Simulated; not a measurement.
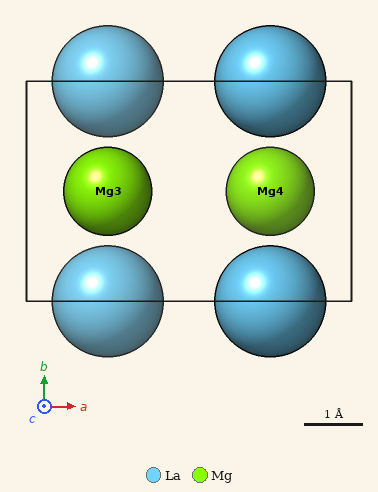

The input geometry (spheres-only view of the cell of the calculation, along the c axis; atoms are numbered from 1 in the order of the input). An atom can appear more than once, as a periodic image.

# LaMg: single-point calculation

System: LaMg (Pmma, 4 atoms in the cell).
Method: DFT, PBEsol, plane waves, PAW, no spin polarisation.

The structure derives from a Materials Project entry. Figures and captions count atoms from 1; the log counts them from 0 in places.

## Input
```yaml
crystal:
  lattice:
    - [5.615473732, 0.0, 0.0]
    - [0.0, 3.8014593257, 0.0]
    - [0.0, 0.0, 5.789011525]
  atoms:
    - { symbol: La, position: [0.75, 0.0, 0.79310348] }
    - { symbol: La, position: [0.25, 0.0, 0.20689652] }
    - { symbol: Mg, position: [0.25, 0.5, 0.69324095] }
    - { symbol: Mg, position: [0.75, 0.5, 0.30675905] }
basis:
  ecutwfc: 420
  ecutrho_ratio: 4
kpoints:
  mp_grid: { grid: [6, 10, 6] }
hamiltonian:
  xc: pbesol
scf:
  occupations: { method: gaussian, width: 0.05 }
  initial_density: { chi_scale: 0.3 }
output:
  forces: true
  stress: true
```

Launch command:
```bash
dft run input.yaml --threads 4 --pin off --max-ram 9216MiB --backend cpu --events-out ev --progress --plain --runs-dir out
```

## Log
```
Engine: dft, aarch64-unknown-linux-gnu
Pseudopotentials: kind: paw
Pseudopotential: La, paw, valence charge 11, recommended cutoff 420 eV (normal), La.paw
Pseudopotential: Mg, paw, valence charge 10, recommended cutoff 420 eV (normal), Mg.paw
Functional definition: PBEsol
  exchange = pbesol_x
  correlation = pbesol_c
Crystal: 4 atoms, lattice volume = 123.578 Å³
Basis set: ecut = 420 eV, 2449 PW (Γ), exchange–correlation on 80×54×80 points (8 copies of the dense FFT grid, shifted against one another)
Bands: 25, of which v1, the nominal top of the filled ones, is band 21 counted from 1 (20 counted from 0)
Symmetry: 8 space group operations
Space group: Pmma (ITA 51), of the structure as read, at distance tolerance 5.0e-5 Å
k-points: 96 of 360
Non-local potential: La, projectors of the file, l = 0: 3, l = 1: 2, l = 2: 2, l = 3: 3
Non-local potential: Mg, projectors of the file, l = 0: 3, l = 1: 2, l = 2: 1
PAW form: soft (Blöchl's): semilocal exchange-correlation on the pseudo side does not see the compensation charge
PAW frozen core: La, regenerated for the run's functional, and the local potential with it (the file was generated under x = pbe(κ = 0.804, μ = 0.2195149727645171), c = pbe(β = 0.06672455060314922))
PAW frozen core: Mg, regenerated for the run's functional, and the local potential with it (the file was generated under x = pbe(κ = 0.804, μ = 0.2195149727645171), c = pbe(β = 0.06672455060314922))
PAW one-centre angular grid: La, 590 points (default); XC on 64 Gauss nodes
PAW one-centre angular grid: Mg, 110 points (default); XC on 64 Gauss nodes
Initial density: superposition of atomic densities (chi_scale 0.3, normalization cell, long waves kept (reshape's long-wave potential 0.00 eV rms))
Initial wavefunctions: pseudopotential atomic-orbital guess
Functional: x = pbesol(κ = 0.804, μ = 0.12345679012345678), c = pbesol(β = 0.046)
SCF iter   1: F=—  HF=-16148.016496 eV  |F-HF|=—  |Δ(HF+E_count)|=         —  Δρ=3.01e-2  dr2=2.84e0  ethr=3.10e-3  ⟨swp⟩=7.7  Hψ=12040  notcnv=0
preconditioner: auto → Kerker (q_TF=auto, 2.279 Å⁻¹)  [metal: Δε(μ)=0.025 eV  Ē_g=2.158 eV  σ=0.050 eV  W_gap=0.27  n_scr=30 (ndim 8)  ℏωp=10.6 eV  f_vac=0.000  D(μ)=3.50/eV (n_scr^D=22)]
SCF iter   2: F=—  HF=-16147.398116 eV  |F-HF|=—  |Δ(HF+E_count)|=   6.18e-1  Δρ=1.76e-2  dr2=1.06e0  ethr=3.10e-3  ⟨swp⟩=3.3  Hψ=4418  notcnv=0  defer=8
SCF iter   3: F=—  HF=-16146.992001 eV  |F-HF|=—  |Δ(HF+E_count)|=   4.06e-1  Δρ=4.38e-3  dr2=5.75e-2  ethr=2.52e-3  ⟨swp⟩=3.5  Hψ=3577  notcnv=0  defer=8
SCF iter   4: F=—  HF=-16146.970544 eV  |F-HF|=—  |Δ(HF+E_count)|=   2.15e-2  Δρ=1.47e-3  dr2=2.06e-3  ethr=1.37e-4  ⟨swp⟩=3.6  Hψ=5389  notcnv=0  defer=8
SCF iter   5: F=—  HF=-16146.970245 eV  |F-HF|=—  |Δ(HF+E_count)|=   2.99e-4  Δρ=2.58e-4  dr2=1.72e-4  ethr=4.90e-6  ⟨swp⟩=3.0  Hψ=4703  notcnv=0  defer=8
SCF iter   6: F=—  HF=-16146.970220 eV  |F-HF|=—  |Δ(HF+E_count)|=   2.53e-5  Δρ=8.03e-5  dr2=1.54e-5  ethr=4.09e-7  ⟨swp⟩=2.0  Hψ=2821  notcnv=0  defer=8
SCF iter   7: F=—  HF=-16146.970227 eV  |F-HF|=—  |Δ(HF+E_count)|=   7.69e-6  Δρ=1.51e-5  dr2=6.98e-7  ethr=3.66e-8  ⟨swp⟩=2.5  Hψ=3797  notcnv=0  defer=8
SCF iter   8: F=-16146.970227 eV  HF=-16146.970227 eV  |F-HF|=3.98e-9  |Δ(HF+E_count)|=   8.89e-8  Δρ=2.99e-6  dr2=1.73e-8  ethr=2.38e-10  ⟨swp⟩=10.6  Hψ=14689  notcnv=0
SCF 1 converged in 8 iterations: F = -16146.970227 eV  dr2 = 1.73e-8
  greatest PAW one-centre occupation: 1.000 electrons in one spin orbital (limit 2), on the Mg atom at site 3 (counted from 0), in its partial waves of l = 0
```

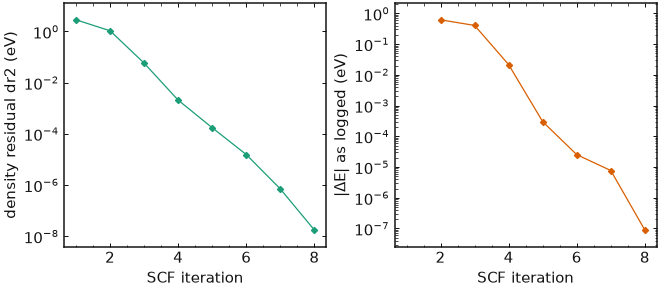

Convergence of the self-consistent field: density residual dr2 and size of the energy change against the SCF iteration. The residual falls at every step.

```
SCF converged after 8 iterations
Free energy (F): -16146.970227 eV
Harris-Foulkes:  -16146.970227 eV  (|F-HF|=3.98e-9)
Internal energy: -16146.965410 eV  (E = F + TS)
E sigma→0 (E₀):  -16146.967819 eV
Entropy (-TS):   -0.004817 eV (-1.204 meV/atom)
Fermi energy:    8.454542 eV
--- Per-component energies (eV) ---
  E_band       = -796.377580
  E_kinetic    = 532.899001
  E_local      = -4015.068806  (includes V_loc(G=0)·N_el)
  E_nonlocal   = 385.447646
  E_hartree    = 1424.167795
  E_xc         = -331.610714
  E_vxc        = -365.621064  (∫ρ·V_xc dr)
  E_paw        = -11218.792610  (= ΣΔE_a)
  E_vpaw       = -182.370204  (= ΣTr[D̂ρ^β])
  E_aug_tail   = -0.000003  (compensation charges beyond the density's cutoff)
  E_ewald      = -2924.464463
  E_core_change = 0.456743  (= ΣΔE_core)
  E_smearing   = -0.004817  (= −TS)
  E_closure    = -0.000000  (closes the sum)
  Σ components = -16146.970227   (vs F -16146.970227, Δ=0.00e0)
--- Forces (eV/Å), atoms counted from 1 ---
  atom   1  La     0.00000000     0.00000000    -0.06088167
  atom   2  La     0.00000000     0.00000000     0.06088167
  atom   3  Mg     0.00000000     0.00000000     0.08486811
  atom   4  Mg     0.00000000     0.00000000    -0.08486811
  max |Σ_I F_I| component: 0.00e0 eV/Å
--- Stress (GPa, compression-positive) ---
       -1.325172       0.000000       0.000000
        0.000000      -1.472001       0.000000
        0.000000       0.000000      -1.752929
  P = ⅓ Tr σ = -1.5167 GPa (-15.167 kbar)
```

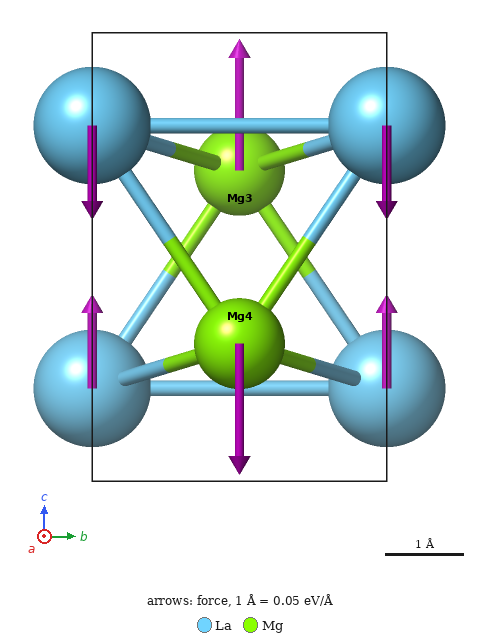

Forces on the atoms as pink arrows (ball-and-stick view of the cell of the calculation, along the a axis; atoms are numbered from 1 in the order of the input). The largest act on Mg3, Mg4 (0.08 eV/Å); La1, La2 (0.06 eV/Å). The geometry is not a stationary point of this energy.

## Summary

```tsv
quantity	value
outcome	converged
space group (tolerance 0.01 Å)	Pmma (51)
electrons treated	42
free energy	−16146.9702 eV
Fermi energy	8.455 eV
pressure	−1.52 GPa
largest force (length of the vector)	0.085 eV/Å
hardware	4 threads of Arm Neoverse V1, 24 GiB of memory available, shared host
wall time	5.8 s (CPU time 22 s)
peak memory	0.55 GiB
```

Settings chosen away from the usual ones: scf.initial_density.chi_scale = 0.3.
